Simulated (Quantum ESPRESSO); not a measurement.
## PrVO3: parallel and opposed starts

Wanted: the moments of PrVO3 and the energy of each order that was tried.

Method: PBE with U = 6 eV on Pr f and U = 3.2 eV on V d (atomic projectors); plane waves with SSSP 1.3 efficiency PBE potentials, no spin-orbit coupling, in Quantum ESPRESSO 7.5.

## (1) Starting point

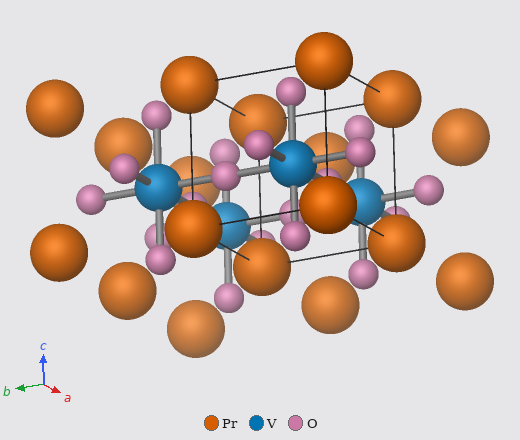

The starting structure, seen from a free direction (praseodymium orange, vanadium blue, oxygen pink). 2×2×1 cells are drawn. Some periodic images of atoms are drawn too.

The cell comes from the Crystallography Open Database.

The settings of this session are cheaper than careful work needs (see the inputs), so it shows what such settings give, not the properties of the crystal.

## (2) Run 1, typed as ferro ++

The signs are those of the starting moments on the seeded atoms, the atoms that are given a moment.

pw.in reads:

```
&CONTROL
  calculation = 'scf'
  prefix = 'pwscf'
  outdir = './tmp'
  pseudo_dir = './pseudo'
  disk_io = 'nowf'
/
&SYSTEM
  ibrav = 0
  nat = 5
  ntyp = 3
  ecutwfc = 69
  ecutrho = 550
  nbnd = 33
  occupations = 'smearing'
  smearing = 'fd'
  degauss = 0.00734986
  nspin = 2
  starting_magnetization(1) = 0.1538
  starting_magnetization(2) = 0.1538
  starting_magnetization(3) = 0
/
&ELECTRONS
  conv_thr = 5d-06
  electron_maxstep = 150
  mixing_beta = 0.3
/
ATOMIC_SPECIES
Pr    140.9077 Pr.paw.z_13.atompaw.wentzcovitch.v1.2.upf
V      50.9415 v_pbe_v1.4.uspp.F.UPF
O      15.9990 O.pbe-n-kjpaw_psl.0.1.UPF
CELL_PARAMETERS bohr
   7.3510346248    0.0000000000    0.0000000000
   0.0000000000    7.3510346248    0.0000000000
   0.0000000000    0.0000000000    7.3510346248
ATOMIC_POSITIONS crystal
Pr      0.0000000000    0.0000000000    0.0000000000
V       0.5000000000    0.5000000000    0.5000000000
O       0.5000000000    0.5000000000    0.0000000000
O       0.0000000000    0.5000000000    0.5000000000
O       0.5000000000    0.0000000000    0.5000000000
K_POINTS automatic
6 6 6 0 0 0
HUBBARD {atomic}
U Pr-4f 6.0000
U V-3d 3.2000
```

Run with:

```bash
$ OMP_NUM_THREADS=1 mpirun -n 2 pw.x -nk 2 -in pw.in > pw.out
```

The log of the run:

```text
Program PWSCF v.7.5 starts

     file Pr.paw.z_13.atompaw.wentzcovitch.v1.2.upf: wavefunction(s)  6S 0P 5D 0D 0F renormalized
     file O.pbe-n-kjpaw_psl.0.1.UPF: wavefunction(s)  2P renormalized
     Message from routine setup:
     using ibrav=0 with symmetry is DISCOURAGED, use correct ibrav instead

     K-points division:     npool     =       2
     Subspace diagonalization in iterative solution of the eigenvalue problem:

     G-vector sticks info
     --------------------
     sticks:   dense  smooth     PW     G-vecs:    dense   smooth      PW
     Sum        2361    1201    349                86407    30839    4945

     Using Slab Decomposition

     bravais-lattice index     =            0
     lattice parameter (alat)  =       7.3510  a.u.
     unit-cell volume          =     397.2331 (a.u.)^3
     number of atoms/cell      =            5
     number of atomic types    =            3
     number of electrons       =        44.00
     number of Kohn-Sham states=           33
     kinetic-energy cutoff     =      69.0000  Ry
     charge density cutoff     =     550.0000  Ry
     scf convergence threshold =      5.0E-06
     mixing beta               =       0.3000
     number of iterations used =            8  plain     mixing
     Exchange-correlation= SLA  PW   PBX  PBC
                           (   1   4   3   4   0   0   0)
     Hubbard projectors: atomic
     Hubbard parameters of DFT+U (Dudarev formulation) in eV:
     U(Pr-4f) =  6.0000
     U(V-3d) =  3.2000

     Internal variables: lda_plus_u =T, lda_plus_u_kind = 0

     Internal variables: orbital_resolved =F, hub_pot_fix =F, apply_U = F

     celldm(1)=   7.351035  celldm(2)=   0.000000  celldm(3)=   0.000000
     celldm(4)=   0.000000  celldm(5)=   0.000000  celldm(6)=   0.000000

     crystal axes: (cart. coord. in units of alat)
               a(1) = (   1.000000   0.000000   0.000000 )
               a(2) = (   0.000000   1.000000   0.000000 )
               a(3) = (   0.000000   0.000000   1.000000 )

     reciprocal axes: (cart. coord. in units 2 pi/alat)
               b(1) = (  1.000000  0.000000  0.000000 )
               b(2) = (  0.000000  1.000000  0.000000 )
               b(3) = (  0.000000  0.000000  1.000000 )

     PseudoPot. # 1 for Pr read from file:
     Pr.paw.z_13.atompaw.wentzcovitch.v1.2.upf
     Pseudo is Projector augmented-wave + core cor, Zval = 13.0
     Generated using ATOMPAW code
     Shape of augmentation charge: BESSEL
     Using radial grid of 1103 points,  8 beta functions with:
                l(1) =   0
                l(2) =   0
                l(3) =   1
                l(4) =   1
                l(5) =   2
                l(6) =   2
                l(7) =   3
                l(8) =   3
     Q(r) pseudized with 0 coefficients

     PseudoPot. # 2 for V  read from file:
     v_pbe_v1.4.uspp.F.UPF
     Pseudo is Ultrasoft + core correction, Zval = 13.0
     Generated by new atomic code, or converted to UPF format
     Using radial grid of  853 points,  6 beta functions with:
                l(1) =   0
                l(2) =   0
                l(3) =   1
                l(4) =   1
                l(5) =   2
                l(6) =   2
     Q(r) pseudized with  8 coefficients,  rinner =    1.100   1.100   1.100
                                                       1.100   1.100

     PseudoPot. # 3 for O  read from file:
     O.pbe-n-kjpaw_psl.0.1.UPF
     Pseudo is Projector augmented-wave + core cor, Zval =  6.0
     Generated using "atomic" code by A. Dal Corso  v.5.0.99 svn rev. 10869
     Shape of augmentation charge: BESSEL
     Using radial grid of 1095 points,  4 beta functions with:
                l(1) =   0
                l(2) =   0
                l(3) =   1
                l(4) =   1
     Q(r) pseudized with 0 coefficients

     atomic species   valence    mass     pseudopotential
     Pr               13.00   140.90770     Pr( 1.00)
     V                13.00    50.94150     V ( 1.00)
     O                 6.00    15.99900     O ( 1.00)

     Starting magnetic structure
     atomic species   magnetization
     Pr              0.154
     V               0.154
     O               0.000

     48 Sym. Ops., with inversion, found

   Cartesian axes

     site n.     atom                  positions (alat units)
         1        Pr     tau(   1) = (   0.0000000   0.0000000   0.0000000  )
         2        V      tau(   2) = (   0.5000000   0.5000000   0.5000000  )
         3        O      tau(   3) = (   0.5000000   0.5000000   0.0000000  )
         4        O      tau(   4) = (   0.0000000   0.5000000   0.5000000  )
         5        O      tau(   5) = (   0.5000000   0.0000000   0.5000000  )

     number of k points=    20  Fermi-Dirac smearing, width (Ry)=  0.0073
                       cart. coord. in units 2pi/alat
        k(    1) = (   0.0000000   0.0000000   0.0000000), wk =   0.0046296
        k(    2) = (   0.0000000   0.0000000   0.1666667), wk =   0.0277778
        k(    3) = (   0.0000000   0.0000000   0.3333333), wk =   0.0277778
        k(    4) = (   0.0000000   0.0000000  -0.5000000), wk =   0.0138889
        k(    5) = (   0.0000000   0.1666667   0.1666667), wk =   0.0555556
        [... 15 further k-points ...]

     Dense  grid:    86407 G-vectors     FFT dimensions: (  60,  60,  60)

     Smooth grid:    30839 G-vectors     FFT dimensions: (  40,  40,  40)

     Check: negative core charge=   -0.000002
     Generating pointlists ...
     new r_m :   0.2917 (alat units)  2.1442 (a.u.) for type    1
     new r_m :   0.2063 (alat units)  1.5162 (a.u.) for type    2
     new r_m :   0.2063 (alat units)  1.5162 (a.u.) for type    3

     Initial potential from superposition of free atoms

     starting charge      43.9914, renormalised to      44.0000

     negative rho (up, down):  2.324E-04 1.698E-04

     STARTING HUBBARD OCCUPATIONS:

     =================== HUBBARD OCCUPATIONS ===================
     ------------------------ ATOM    1 ------------------------
     Tr[ns(  1)] (up, down, total) =   2.00000  0.00000  2.00000
     Atomic magnetic moment for atom   1 =   2.00000
     [... lines left out ...]
     ------------------------ ATOM    2 ------------------------
     Tr[ns(  2)] (up, down, total) =   3.00000  0.00000  3.00000
     Atomic magnetic moment for atom   2 =   3.00000
     [... lines left out ...]
     Number of occupied Hubbard levels =    5.0000

     Atomic wfc used for Hubbard projectors are NOT orthogonalized

     Starting wfcs are   54 randomized atomic wfcs
     Checking if some PAW data can be deallocated...

     Self-consistent Calculation

     iteration #  1     ecut=    69.00 Ry     beta= 0.30
     Davidson diagonalization with overlap
     ethr =  1.00E-02,  avg # of iterations =  2.0

     =================== HUBBARD OCCUPATIONS ===================
     ------------------------ ATOM    1 ------------------------
     Tr[ns(  1)] (up, down, total) =   0.64118  0.04317  0.68436
     Atomic magnetic moment for atom   1 =   0.59801
     [... lines left out ...]
     ------------------------ ATOM    2 ------------------------
     Tr[ns(  2)] (up, down, total) =   3.85102  0.95897  4.80999
     Atomic magnetic moment for atom   2 =   2.89204
     [... lines left out ...]
     Number of occupied Hubbard levels =    5.4944

     negative rho (up, down):  1.136E-04 6.744E-04

     total energy              =    -777.12142313 Ry
     estimated scf accuracy    <       3.58389930 Ry

     total magnetization       =     3.96 Bohr mag/cell
     absolute magnetization    =     4.05 Bohr mag/cell

     iteration #  2     ecut=    69.00 Ry     beta= 0.30
     Davidson diagonalization with overlap
     ethr =  8.15E-03,  avg # of iterations =  3.0

     negative rho (up, down):  1.287E-04 7.400E-04

     total energy              =    -772.08259053 Ry
     estimated scf accuracy    <      89.70959853 Ry

     total magnetization       =     2.11 Bohr mag/cell
     absolute magnetization    =     2.11 Bohr mag/cell

     iteration #  3     ecut=    69.00 Ry     beta= 0.30
     Davidson diagonalization with overlap
     ethr =  8.15E-03,  avg # of iterations =  2.0

     negative rho (up, down):  7.697E-05 1.108E-03

     total energy              =    -778.39522232 Ry
     estimated scf accuracy    <       2.35455478 Ry

     total magnetization       =     3.35 Bohr mag/cell
     absolute magnetization    =     3.45 Bohr mag/cell

     [... further iterations left out ...]

     iteration # 34     ecut=    69.00 Ry     beta= 0.30
     Davidson diagonalization with overlap
     c_bands:  1 eigenvalues not converged
     c_bands:  1 eigenvalues not converged
     ethr =  2.46E-06,  avg # of iterations =  4.4

     negative rho (up, down):  7.626E-05 1.932E-03

     total energy              =    -778.61325128 Ry
     estimated scf accuracy    <       0.00232006 Ry

     total magnetization       =     4.00 Bohr mag/cell
     absolute magnetization    =     4.44 Bohr mag/cell

     iteration # 35     ecut=    69.00 Ry     beta= 0.30
     Davidson diagonalization with overlap
     ethr =  2.46E-06,  avg # of iterations =  2.0

     negative rho (up, down):  7.651E-05 1.934E-03

     total energy              =    -778.61333550 Ry
     estimated scf accuracy    <       0.00022203 Ry

     total magnetization       =     4.00 Bohr mag/cell
     absolute magnetization    =     4.46 Bohr mag/cell

     iteration # 36     ecut=    69.00 Ry     beta= 0.30
     Davidson diagonalization with overlap
     ethr =  5.05E-07,  avg # of iterations =  1.6

     negative rho (up, down):  7.637E-05 1.935E-03

     total energy              =    -778.61334564 Ry
     estimated scf accuracy    <       0.00004967 Ry

     total magnetization       =     4.00 Bohr mag/cell
     absolute magnetization    =     4.45 Bohr mag/cell

     iteration # 37     ecut=    69.00 Ry     beta= 0.30
     Davidson diagonalization with overlap
     ethr =  1.13E-07,  avg # of iterations =  1.2

     negative rho (up, down):  7.636E-05 1.934E-03

     Magnetic moment per site  (integrated on atomic sphere of radius R)
     atom   1 (R=0.292)  charge=  9.7106  magn=  2.3807
     atom   2 (R=0.206)  charge=  9.6573  magn=  1.2543
     atom   3 (R=0.206)  charge=  5.3953  magn= -0.0719
     atom   4 (R=0.206)  charge=  5.3953  magn= -0.0719
     atom   5 (R=0.206)  charge=  5.3953  magn= -0.0719

     End of self-consistent calculation

     =================== HUBBARD OCCUPATIONS ===================
     ------------------------ ATOM    1 ------------------------
     Tr[ns(  1)] (up, down, total) =   2.52818  0.05684  2.58502
     Atomic magnetic moment for atom   1 =   2.47134
     [... lines left out ...]
     ------------------------ ATOM    2 ------------------------
     Tr[ns(  2)] (up, down, total) =   3.05197  1.43389  4.48585
     Atomic magnetic moment for atom   2 =   1.61808
     [... lines left out ...]
     Number of occupied Hubbard levels =    7.0709

     [... lines left out ...]
     the Fermi energy is    14.0934 ev

!    total energy              =    -778.61334703 Ry
     estimated scf accuracy    <       0.00000004 Ry
     smearing contrib. (-TS)   =      -0.01286461 Ry
     internal energy E=F+TS    =    -778.60048242 Ry

     The total energy is F=E-TS. E is the sum of the following terms:
     one-electron contribution =     -79.66078799 Ry
     hartree contribution      =      72.60187198 Ry
     xc contribution           =     -54.48685284 Ry
     ewald contribution        =    -269.32672488 Ry
     Hubbard energy            =       0.36318061 Ry
     one-center paw contrib.   =    -448.09116929 Ry

     total magnetization       =     4.00 Bohr mag/cell
     absolute magnetization    =     4.45 Bohr mag/cell

     convergence has been achieved in  37 iterations

=------------------------------------------------------------------------------=
   JOB DONE.
=------------------------------------------------------------------------------=
```

It took 3.4 min on 2 MPI ranks of Arm Neoverse V2, shared host; peak memory 1.1 GiB.

Spin moment in the atom's sphere by atom:

```
atom  spin moment in the atom's sphere (μB)
 Pr1                                   2.38
  V2                                   1.25
  O3                                  -0.07
  O4                                  -0.07
  O5                                  -0.07
```

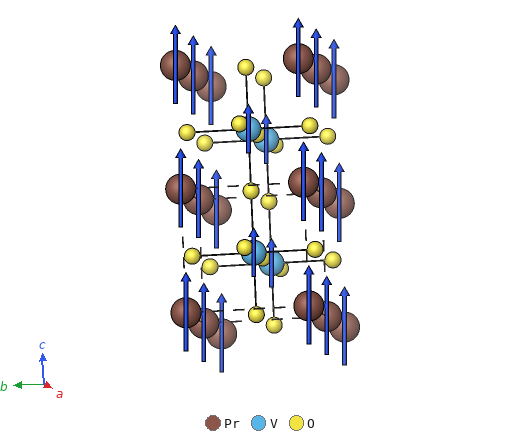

Spin moment in the atom's sphere as arrows, the longest 2.38 μB. Up and down stand for the sign. Arrows give size and sign along the axis of quantisation, drawn up and down the page. 2×1×2 cells are drawn. Some periodic images of atoms are drawn too.

Read from the output:

- smearing term TS: 0.1750 eV
- magnetization: 4 μB
- absolute magnetization: 4.454 μB
- final state: ferromagnetic

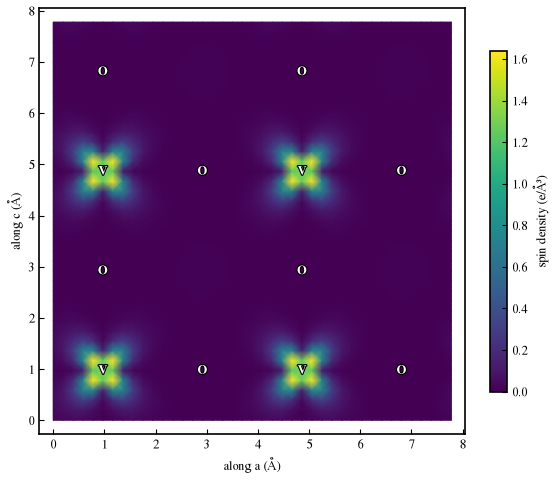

Spin density in the ac plane at fractional y = 0.500, with atoms of V and O within 0.2 Å of it. The map starts off the cell's origin, so that atoms lie inside it.

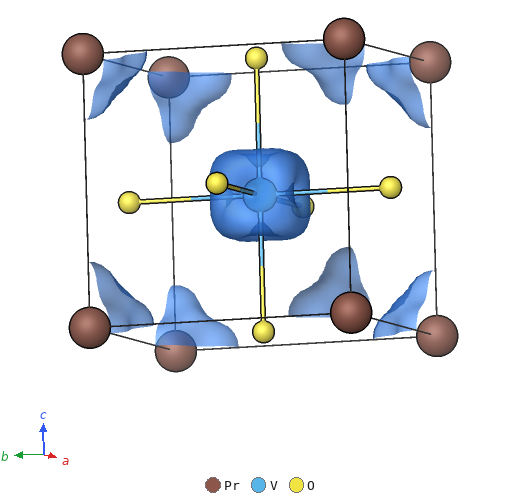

Surface of spin density = 0.26 e/Å³, which holds about 70 % of the integral of its size.

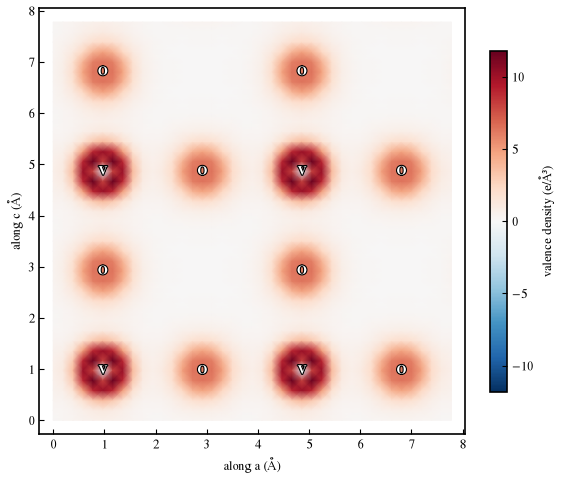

Valence density in the ac plane at fractional y = 0.500, with atoms of V and O within 0.2 Å of it. It is the smooth field of the valence electrons, not physical close to the nuclei. The map starts off the cell's origin, so that atoms lie inside it.

(Continued in part 2 of 2.)

[Logs and program files are shortened in this print: banners, set-up blocks, solver, clock and traceback lines can be left out without a mark of their own.]

[Logs are printed without paths, hosts, clocks, repeated set-up lines and the standing remarks that a program may print on its own settings, such as how far it seeks lower states.]

[Hosts, paths, dates, database ids (printed as entryN), source tags and the programs' standing remarks are cut or masked in the printed files.]

[Where a cell is said to come from a database of computed structures, the database is the Materials Project.]
